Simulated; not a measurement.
## Functionals, potentials and the resistivity of NaBi (P4/mmm)

Aim: compare λ and ρ(T) of NaBi (P4/mmm) across functionals, potentials and cells. The first relaxation steps of the session are not shown, so no cell shown is the starting entry, unless a step says so.

Method: DFT PBEsol, scalar-relativistic, plane waves, PAW, in the first sound run; inputs show where later runs differ.

**Measured values to reproduce.**

“Superconducting properties and electronic structure of NaBi” (2014, arxiv:1403.3869) reports for NaBi, by low-temperature heat capacity fit (polycrystalline, slight decomposition to Bi possible): Sommerfeld coefficient γ (electronic specific heat coefficient, normal state in 500 Oe, per …) 3.4 ± 0.1 mJ/(mol K²).

## Step 1: The cell after earlier relaxation steps

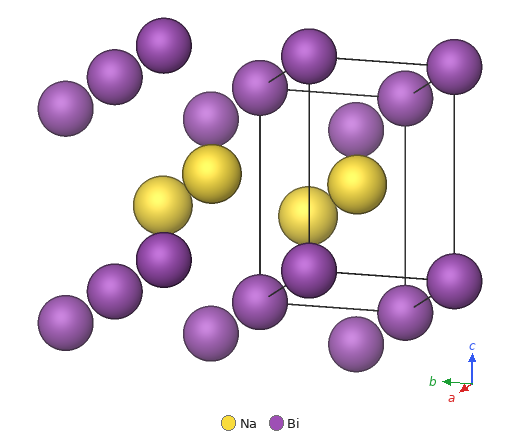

The cell as given, from a free direction (sodium yellow, bismuth purple). 2×2×1 cells are drawn. Some periodic images of atoms are drawn too.

## Step 2: Relaxing tightly for phonons

Phonons are second derivatives about the minimum, so the remaining forces must be small: the thresholds are tightened. Earlier relaxation steps are not shown.

The input, input.yaml:

```yaml
crystal:
  lattice:
    - [3.3814033219, 0.0, 0.0]
    - [0.0, 3.3814033219, 0.0]
    - [0.0, 0.0, 4.8413209225]
  atoms:
    - { symbol: Na, position: [0.5, 0.5, 0.5] }
    - { symbol: Bi, position: [0.0, 0.0, 0.0] }
kpoints:
  mp_grid: { grid: [8, 8, 6] }
hamiltonian:
  xc: pbesol
scf:
  occupations: { method: methfessel_paxton, width: 0.2 }
output:
  forces: true
  stress: true
  eigenvalues: true
relax:
  adjacent_minimum: "off"
  f_tol: 0.001
  max_steps: 60
  cell: { stress_tol: 0.01 }
```

Started as:

```bash
dft run input.yaml --threads 4 --pin off --max-ram 10240MiB --backend cpu --events-out ev --progress --plain --runs-dir out
```

Numbers of over 12 decimals in the logs are rounded to 6 here.

The log of the run:

```text
[the first part of the log is left out]
  E_xc         = -188.618872
  E_vxc        = -193.834330  (∫ρ·V_xc dr)
  E_paw        = -10763.123366  (= ΣΔE_a)
  E_vpaw       = -326.324941  (= ΣTr[D̂ρ^β])
  E_aug_tail   = -0.000495  (compensation charges beyond the density's cutoff)
  E_ewald      = -2040.118700
  E_core_change = 0.144446  (= ΣΔE_core)
  E_smearing   = -0.001347  (= −TS)
  E_closure    = 0.000000  (closes the sum)
  Σ components = -13718.519486   (vs F -13718.519486, Δ=0.00e0)
--- Forces (eV/Å), atoms counted from 1 ---
  atom   1  Na    -0.00000000    -0.00000000     0.00000000
  atom   2  Bi    -0.00000000     0.00000000     0.00000000
  max |Σ_I F_I| component: 7.10e-30 eV/Å
--- Stress (GPa, compression-positive) ---
       -0.006253       0.000000       0.000000
        0.000000      -0.006253       0.000000
        0.000000       0.000000      -0.008881
  P = ⅓ Tr σ = -0.0071 GPa (-0.071 kbar)
--- Band table (eV; the first three rows and the last of 60) ---
  k-point 0: bands = ["-44.3350", "-16.4161", "-16.4051", "-16.4051", "-14.7863", "-14.5837", "-14.5679", "-14.5230", "-14.5230", "-4.1704", "5.8063", "8.3049", "10.8782", "10.8782", "14.1655", "14.6693"]
  k-point 1: bands = ["-44.3350", "-16.4169", "-16.4053", "-16.4053", "-14.7863", "-14.5827", "-14.5679", "-14.5229", "-14.5229", "-4.1242", "4.9394", "9.6404", "10.9201", "10.9201", "14.2660", "14.8130"]
  k-point 2: bands = ["-44.3350", "-16.4186", "-16.4057", "-16.4057", "-14.7862", "-14.5806", "-14.5679", "-14.5226", "-14.5226", "-4.0273", "3.9411", "11.0077", "11.0077", "12.0318", "14.4902", "15.2442"]
  k-point 59: bands = ["-44.3298", "-16.4543", "-16.4543", "-16.4067", "-14.6961", "-14.5811", "-14.5811", "-14.4753", "-14.4635", "-0.8413", "5.4649", "5.4649", "7.6556", "10.8732", "11.4219", "11.4219"]
--- Relaxed structure (1 steps of the walk, 1 accepted, 1 SCFs on fresh bases) ---
  F+E_penalty+E_count = -13718.51948571 eV   max|allowed force component| = 3.155e-30 eV/Å   (the final SCF, on the basis selected at the relaxed cell)
  cell:  # Å, volume = 55.3551 Å³
    - [3.3814033219, 0.0, 0.0]
    - [0.0, 3.3814033219, 0.0]
    - [0.0, 0.0, 4.8413209225]
  atoms:
    - { symbol: Na, position: [0.5, 0.5, 0.5] }
    - { symbol: Bi, position: [0.0, 0.0, 0.0] }
```

Elapsed: 1.6 s, on 4 threads of Arm Neoverse V2, shared host; peak memory 0.38 GiB.

Little changed from the start: no atom moved by 0.005 Å and no cell edge by 0.1 %.

Numbers from this step:

- pressure: -0.007129 GPa
- volume per atom: 27.68 Å³
- metallic on mesh: yes
- gap on the k-mesh: 0 eV

The largest force is now zero by symmetry and the largest stress component 0.0089 GPa.

## Step 3: Tight relaxation (LDA, PAW)

The cell is relaxed at this level, with tight thresholds.

This step: DFT LDA, scalar-relativistic, plane waves, PAW.

Changes to input.yaml since step 2:

```diff
@@ -11,3 +11,3 @@
 hamiltonian:
-  xc: pbesol
+  xc: lda
 scf:
```

Total energies of two functionals don't compare.

The log of the run:

```text
[the first part of the log is left out]
  E_xc         = -189.128191
  E_vxc        = -194.973017  (∫ρ·V_xc dr)
  E_paw        = -10597.595701  (= ΣΔE_a)
  E_vpaw       = -329.362713  (= ΣTr[D̂ρ^β])
  E_aug_tail   = -0.000535  (compensation charges beyond the density's cutoff)
  E_ewald      = -2071.580163
  E_core_change = 0.136005  (= ΣΔE_core)
  E_smearing   = -0.000719  (= −TS)
  E_closure    = -0.000000  (closes the sum)
  Σ components = -13553.170363   (vs F -13553.170363, Δ=0.00e0)
[...]
--- Stress (GPa, compression-positive) ---
        0.003006       0.000000       0.000000
        0.000000       0.003006       0.000000
        0.000000       0.000000       0.000552
  P = ⅓ Tr σ = 0.0022 GPa (0.022 kbar)
--- Band table (eV; the first three rows and the last of 60) ---
[...]
--- Relaxed structure (5 steps of the walk, 5 accepted, 1 SCFs on fresh bases) ---
[...]
cell:  # Å, volume = 52.9204 Å³
    - [3.344574, 0, 0.0]
    - [0, 3.344574, 0.0]
    - [0.0, 0.0, 4.730877]
  atoms:
    - { symbol: Na, position: [0.5, 0.5, 0.5] }
    - { symbol: Bi, position: [0, 0, 0.0] }
```

Run time: 4 s. Hardware: 4 threads; peak memory 0.37 GiB.

The steps of the relaxation:

```
step  energy less that of the first step (eV)  largest force component (eV/Å)  pressure (GPa)  volume (Å³)
   1                                   0.0000                          0.0000           -1.44        55.36
   2                                  -0.0108                          0.0000           -0.30        53.46
   3                                  -0.0117                          0.0000            0.03        52.91
   4                                  -0.0118                          0.0000            0.02        52.90
   5                                  -0.0118                          0.0000            0.00        52.92
   6                                  -0.0115                          0.0000            0.00        52.92
```

The log counts 1 steps on a newly chosen plane-wave basis, not all of them marked here; energy and pressure can jump at such steps.

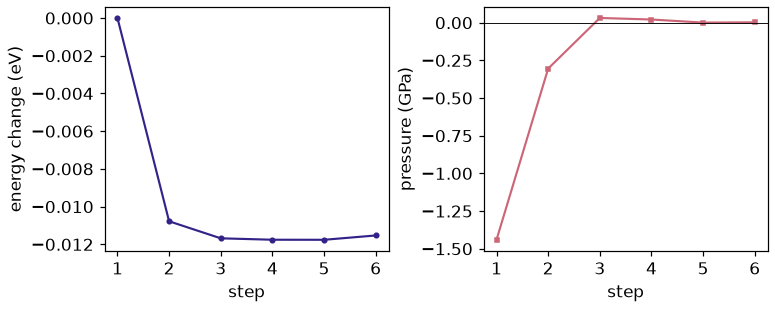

Energy and pressure along the relaxation.

```
conventional cell, symmetrised  before  after  change
                         a (Å)   3.381  3.345  -1.1 %
                         b (Å)   3.381  3.345  -1.1 %
                         c (Å)   4.841  4.731  -2.3 %
              volume (Å³/atom)   27.68  26.46  -4.4 %
```

The relaxed structure:

```
Na Bi
1.0
     3.34457    0.00000    0.00000
     0.00000    3.34457    0.00000
     0.00000    0.00000    4.73088
Na Bi
1 1
Direct
  0.50000 0.50000 0.50000
  0.00000 0.00000 0.00000
```

Numbers from this step:

- pressure: 0.002188 GPa
- volume per atom: 26.46 Å³

The largest force is now zero by symmetry and the largest stress component 0.0030 GPa, small enough for phonons.

## Step 4: Coupling and resistivity: LDA at its own relaxed cell

The functional sets the lattice constant, the bands and the force constants.

The input, input.yaml:

```yaml
crystal:
  lattice:
    - [3.3445741657, 0.0, 0.0]
    - [0.0, 3.3445741657, 0.0]
    - [0.0, 0.0, 4.7308765984]
  atoms:
    - { symbol: Na, position: [0.5, 0.5, 0.5] }
    - { symbol: Bi, position: [0.0, 0.0, 0.0] }
kpoints:
  mp_grid: { grid: [6, 6, 6] }
hamiltonian:
  xc: lda
scf:
  occupations: { method: methfessel_paxton, width: 0.2 }
output:
  eigenvalues: true
phonons:
  method: dfpt
  qmesh: [2, 2, 2]
  temperatures: { t_max: 1000, t_step: 50 }
  qpath:
    path:
      - [[0.0, 0.0, 0.0], [0.0, 0.5, 0.0], [0.5, 0.5, 0.0], [0.0, 0.0, 0.0], [0.0, 0.0, 0.5], [0.0, 0.5, 0.5], [0.5, 0.5, 0.5], [0.0, 0.0, 0.5]]
      - [[0.0, 0.5, 0.0], [0.0, 0.5, 0.5]]
      - [[0.5, 0.5, 0.0], [0.5, 0.5, 0.5]]
    npoints: 10
  electrical_resistivity:
    mesh: [12, 12, 8]
    temperatures: [20.0, 50.0, 80.0, 100.0, 150.0, 200.0, 273.0, 300.0, 400.0, 500.0, 600.0, 800.0]
  superconductivity: { mesh: [12, 12, 8], eliashberg_equations: false }
```

The log of the run:

```text
[...]
Crystal: 2 atoms, lattice volume = 52.920 Å³
Basis set: ecut = 420 eV, 1055 PW (Γ), exchange–correlation on 48×48×64 points (8 copies of the dense FFT grid, shifted against one another)
Bands: 16, of which v1, the nominal top of the filled ones, is band 12 counted from 1 (11 counted from 0)
Symmetry: 16 space group operations
k-points: 40 of 216
[...]
SCF iter   1: F=—  HF=-13553.164358 eV  |F-HF|=—  |Δ(HF+E_count)|=         —  Δρ=6.20e-3  dr2=1.44e-2  ethr=1.77e-3  ⟨swp⟩=5.0  Hψ=2855  notcnv=0
[...]
SCF iter  10: F=-13553.156279 eV  HF=-13553.156279 eV  |F-HF|=5.46e-12  |Δ(HF+E_count)|=  5.46e-12  S|Δr|=    0.00e0  Δρ=9.21e-8  dr2=4.65e-12  ethr=1.00e-12  ⟨swp⟩=6.5  Hψ=2925  notcnv=0
the search or the solves at the SCF's close seem to have found levels that the self-consistency loop had missed (the run counts 1). By its estimate they hold under 1e-12 electrons; where the run keeps them, the occupations were computed again with them
SCF 1 converged in 10 iterations: F = -13553.156279 eV  dr2 = 4.65e-12
[...]
iter 1 solved again at ethr=1.66e-7 eV; its pass at ethr=3.10e-3 eV (dr2=3.99e-5 eV) is discarded
SCF iter   1: F=—  HF=-13553.156290 eV  |F-HF|=—  |Δ(HF+E_count)|=         —  Δρ=7.36e-7  dr2=1.33e-10  ethr=1.66e-7  ⟨swp⟩=3.4  Hψ=4800  notcnv=0
eigensolver tolerance schedule: the retry pair's looser diagonalisation over-reported the residual by 300592.28 of it (diagonalisation noise at an unbounded share of the residual, at the tolerance the schedule requests for it); recorded, not acted on — ethr = c·dr2/N_el stays at c = 1.0e-1
[...]
SCF iter   2: F=—  HF=-13553.156279 eV  |F-HF|=—  |Δ(HF+E_count)|=   1.07e-5  S|Δr|=    0.00e0  Δρ=5.56e-7  dr2=1.05e-10  ethr=1.00e-12  ⟨swp⟩=4.1  Hψ=1937  notcnv=0
[...]
SCF iter   4: F=-13553.156279 eV  HF=-13553.156279 eV  |F-HF|=1.82e-12  |Δ(HF+E_count)|=  1.27e-11  S|Δr|=    0.00e0  Δρ=1.23e-7  dr2=3.69e-12  ethr=1.00e-12  ⟨swp⟩=2.5  Hψ=1923  notcnv=0
SCF 2 converged in 4 iterations: F = -13553.156279 eV  dr2 = 3.69e-12
phonons: the bands overlap, so this run is a metal and interpolates without the dipole-dipole term. If the crystal is really an insulator or semiconductor, its LO-TO splitting is missing
NSCF: frozen V_eff on 40 k-points
[...]
DFPT response loops at q = (0, 0, 0) (fractional): preconditioner auto → Kerker (q_TF=auto, 2.391 Å⁻¹) (partly filled bands, converged f_vac=0.000); β = 1.00, the filter's whole step (`scf.mixing.beta` (0.50) is not read by the response loops under this deck's `scf.mixing.preconditioner`; to damp them name `kerker` or `kerker_dos`, under which they read `scf.mixing.beta`, and type it under 1.00, their step now; both keys bind the ground state too); Broyden in place of MSR1
[...]
SCF iter   1: F=—  HF=-13553.164358 eV  |F-HF|=—  |Δ(HF+E_count)|=         —  Δρ=6.20e-3  dr2=1.44e-2  ethr=1.77e-3  ⟨swp⟩=5.0  Hψ=2855  notcnv=0
[...]
SCF iter  10: F=-13553.156279 eV  HF=-13553.156279 eV  |F-HF|=3.64e-12  |Δ(HF+E_count)|=  5.46e-12  S|Δr|=    0.00e0  Δρ=9.21e-8  dr2=4.65e-12  ethr=1.00e-12  ⟨swp⟩=3.0  Hψ=1479  notcnv=0
SCF 3 converged in 10 iterations: F = -13553.156279 eV  dr2 = 4.65e-12
[...]
SCF converged after 10 iterations
Stability not checked: this state was not tested for a lower state beside it, because cold or Methfessel-Paxton smearing, or corrected tetrahedra, fill the levels in a way that the test cannot read (fill_not_monotonic; see scf.lower_state_search)
Free energy (F): -13553.156279 eV
[...]
Internal energy: -13553.154751 eV  (E = F + TS)
E sigma→0 (E₀):  -13553.155897 eV
Entropy (-TS):   -0.001528 eV (-0.764 meV/atom)
Fermi energy:    8.446613 eV
[...]
--- Band table (eV; the first three rows and the last of 40) ---
  k-point 0: bands = [... 8 lower, -14.1545, -4.0736, 6.1626, 8.7852, 11.2319, 11.2319, 14.6629, 15.0950]
  k-point 1: bands = [... 8 lower, -14.1542, -4.0205, 5.2397, 10.1931, 11.2775, 11.2775, 14.7744, 15.2431]
  k-point 2: bands = [... 8 lower, -14.1538, -3.9084, 4.1748, 11.3730, 11.3730, 12.7007, 15.0380, 15.6891]
  k-point 39: bands = [... 8 lower, -14.0806, -0.5452, 5.6716, 5.6716, 7.9821, 11.2240, 11.8303, 11.8303]
--- Phonons (Γ-DFPT): 4 representative perturbations + reference (Σ response iterations 14) ---
  ASR residual: 7.324e-5 → 0.000e0 eV/Å²; symmetrization residual: 2.049e-7 eV/Å²
  ASR residual per site (eV/Å²): 7.32e-5 5.24e-5
  Γ frequencies (cm⁻¹): 0.00 0.00 0.00 105.06 105.06 171.83
--- Phonons (arbitrary-q DFPT): 6 irreducible q on the 2×2×2 mesh ---
  q = [0.0000, 0.0000, 0.0000] (star 1, of the zone-centre solve; hermiticity 1.82e-7, symmetrization 3.03e-12): -0.00 0.00 0.00 105.06 105.06 171.83
  q = [0.0000, 0.0000, -0.5000] (star 1, 4 solved perturbations in 208 linear systems a pass and spin channel, the states on 64 of 216 k-point pairs; hermiticity 5.85e-10, symmetrization 3.36e-10): 31.64 31.64 60.59 97.39 97.39 153.73
  q = [0.0000, -0.5000, 0.0000] (star 2, 6 solved perturbations on 64 of 216 k-point pairs; hermiticity 2.10e-11, symmetrization 1.06e-11): 45.33 51.63 63.49 88.65 153.34 174.28
[...]
sum rule: each row above includes the acoustic sum rule's correction from the zone centre's row sums; it moved no ω² by more than (0.93 cm⁻¹)²
  mesh force constants: q→R imaginary residual 2.49e-17; ASR residual 7.324e-5 → 0.000e0 eV/Å²; symmetrization residual 1.332e-15 eV/Å²
  interpolated dispersion: 93 rows × 6 modes
  density of states and harmonic sums: on the 18×18×14 q-mesh, interpolated from the force constants of a 2×2×2 supercell (no non-analytic term)
  largest difference from the sums on the solved wave vectors: F 9.79e-2 eV, S 1.30e-4 and C_V 3.23e-5 eV/K
  zero-point energy: 0.034634 eV/cell   skipped modes (ω ≤ 0): 3   left out of the sums: 1.10e-4 of the cell's modes: C_V's classical limit lies that fraction below 3 k_B per atom; for a crystal, a wire or a layer, F and S can be off by more, and a phonons.interpolated_qmesh denser along its periods is the remedy for the sampling
--- Electrical resistivity: potentials and phonons of a 2×2×2 supercell ---
  scattering by harmonic phonons alone, with no dipole-dipole term; scattering by other electrons, impurities, surfaces and spin disorder is left out, and so is spin–orbit coupling
  the resistivity is that of a variational response, whose dependence on the energy is improved iteratively
  at the Fermi level of each mesh (of a tensor a third of its trace):
           mesh   spin    states/(eV spin)  plasma energy (eV)         λ      λ_tr    ħω_log (meV)
        12×12×8                     0.3369              6.9771    0.6547    0.7908           5.796
          6×6×4                     0.3548              6.8785    0.6904    0.8301           5.618
  resistivity on the deck's mesh, µΩ·cm:
     T (K)       trace/3  mesh converged            xx            yy            zz    lowest order   relaxation time
     20.00     6.3826e-1              no     2.7863e-1     2.7863e-1      1.3575e0       8.4760e-1         6.3202e-1
     50.00      3.8634e0              no      1.9847e0      1.9847e0      7.6207e0        4.1407e0          3.5833e0
     80.00      6.9164e0              no      3.5870e0      3.5870e0      1.3575e1        7.3110e0          6.4214e0
    100.00      8.8827e0              no      4.6105e0      4.6105e0      1.7427e1        9.3690e0          8.2574e0
    150.00      1.3698e1              no      7.1084e0      7.1084e0      2.6876e1        1.4425e1          1.2755e1
    200.00      1.8452e1              no      9.5692e0      9.5692e0      3.6219e1        1.9427e1          1.7195e1
    273.00      2.5367e1              no      1.3138e1      1.3138e1      4.9825e1        2.6711e1          2.3647e1
    300.00      2.7924e1              no      1.4454e1      1.4454e1      5.4864e1        2.9408e1          2.6033e1
    400.00      3.7424e1              no      1.9327e1      1.9327e1      7.3619e1        3.9441e1          3.4892e1
    500.00      4.6981e1              no      2.4201e1      2.4201e1      9.2540e1        4.9558e1          4.3801e1
    600.00      5.6599e1              no      2.9084e1      2.9084e1      1.1163e2        5.9759e1          5.2764e1
    800.00      7.5973e1              no      3.8881e1      3.8881e1      1.5016e2        8.0370e1          7.0803e1
  mean free path at 20 K (of a tensor a third of its trace): 407 nm by what each carries, 323 by the Fermi surface alone
  Hall coefficient in a weak field at 20 K (a third of the trace): 1.116e-10 m³/C (how far it moves between the two finest meshes is not known); by each state's relaxation time: 7.059e-11 m³/C; by a constant relaxation time: 2.932e-11 m³/C
[...]
the resistivity times a path that all electrons share, by the Fermi surface of the deck's mesh alone (a third of the trace): 1.718e-15 Ω·m²
  not converged in the mesh (λ; λ_tr; the resistivity at 20 K by 45.89 %; the resistivity at 50 K by 37.20 %; the resistivity at 80 K by 36.60 %; the resistivity at 100 K by 36.56 %; the resistivity at 150 K by 36.64 %; the resistivity at 200 K by 36.71 %; the resistivity at 273 K by 36.68 %; the resistivity at 300 K by 36.64 %; the resistivity at 400 K by 36.37 %; the resistivity at 500 K by 36.11 %; the resistivity [...]
  vibrations of 8 cells: unjudged by the run; compare a larger repeat
  the changes of the potential over all sites missed a rigid shift's by 0.00 % (the site terms' by 0.13 %)
  between the force constants' wavevectors the phonons are obtained by Fourier interpolation alone: along a vector of fewer than three repeats the shortest translation of the supercell is 6.689 Å, and under 8.361 Å the phonon self-energy is left out by default: enlarge phonons.supercell (under dfpt, phonons.qmesh)
--- Superconductivity: potentials and phonons of a 2×2×2 supercell ---
  pairing by harmonic phonons, in the closed forms alone; spin fluctuations are left out, and so is spin–orbit coupling
           mesh         λ    ħω_log (meV)  μ* declared at (meV)
        12×12×8    0.6547           5.796                6.872
          6×6×4    0.6904           5.618                6.550
  λ by the species' shares of the modes' patterns: Na 0.0468, Bi 0.6079
  transition temperature on the deck's mesh (K), isotropic and anisotropic, restricted to the Fermi surface (FSR) and over the full bandwidth (FBW), and the last with the density of states resolved in a narrower window:
        μ*   McMillan   Allen–Dynes      iso. FSR      iso. FBW    aniso. FSR    aniso. FBW  narrow window
      0.08      2.346         2.433             -             -             -             -              -
      0.10      1.972         2.039             -             -             -             -              -
      0.12      1.625         1.675             -             -             -             -              -
      0.13      1.462         1.505             -             -             -             -              -
      0.14      1.307         1.344             -             -             -             -              -
      0.16      1.022         1.049             -             -             -             -              -
      0.20      0.559         0.572             -             -             -             -              -
  not judged without the Eliashberg equations: between neighbouring meshes, the two finest first, λ moves by 5.45 %
  vibrations of 8 cells: unjudged by the run; compare a larger repeat
[...]
```

The job ended after 44 s (4 threads; peak memory 0.66 GiB).

In the SCF lines HF is the Harris–Foulkes energy and dr2 the Hartree energy of the density residual, in eV; the loop may stop once dr2 is under the threshold and the program's other checks hold. Hψ counts applications of the Hamiltonian.

Numbers from this step:

```yaml
zero_point_energy: 0.03463 eV/cell
share_of_imaginary_modes_in_the_plain_interpolation_between_solved_wavevectors: 0
highest_frequency_solved_or_plainly_interpolated: 174.3 cm⁻¹
debye_temperature_second_moment: 198 K
resistivity_at_300_k: 27.92 μΩ cm, mean of the axes
coupling_constant_lambda: 0.6547
density_of_states_at_the_fermi_level: 0.3369 states/eV a spin and cell
log_mean_phonon_energy_omega_log: 5.796 meV
transport_coupling_constant_lambda_tr: 0.891, 0.891, 0.5902 (xx, yy, zz)
drude_plasma_energy: 8.169, 8.169, 3.548 eV (xx, yy, zz)
resistivity_times_mean_free_path: 10.35, 10.35, 30.84 × 10⁻¹⁶ Ω m² (xx, yy, zz)
second_moment_phonon_energy_omega: 6.872 meV
coupling_lambda_by_branch: 0.222, 0.164, 0.237, 0.0074, 0.0131, 0.011 (branches by rank of frequency)
```

(Part 1 of 4 ends here.)

[Logs are printed without paths, hosts, clocks, repeated set-up lines and the standing remarks that a program may print on its own settings, such as how far it seeks lower states.]

[Hosts, paths, dates, database ids (printed as entryN), source tags and the programs' standing remarks are cut or masked in the printed files.]
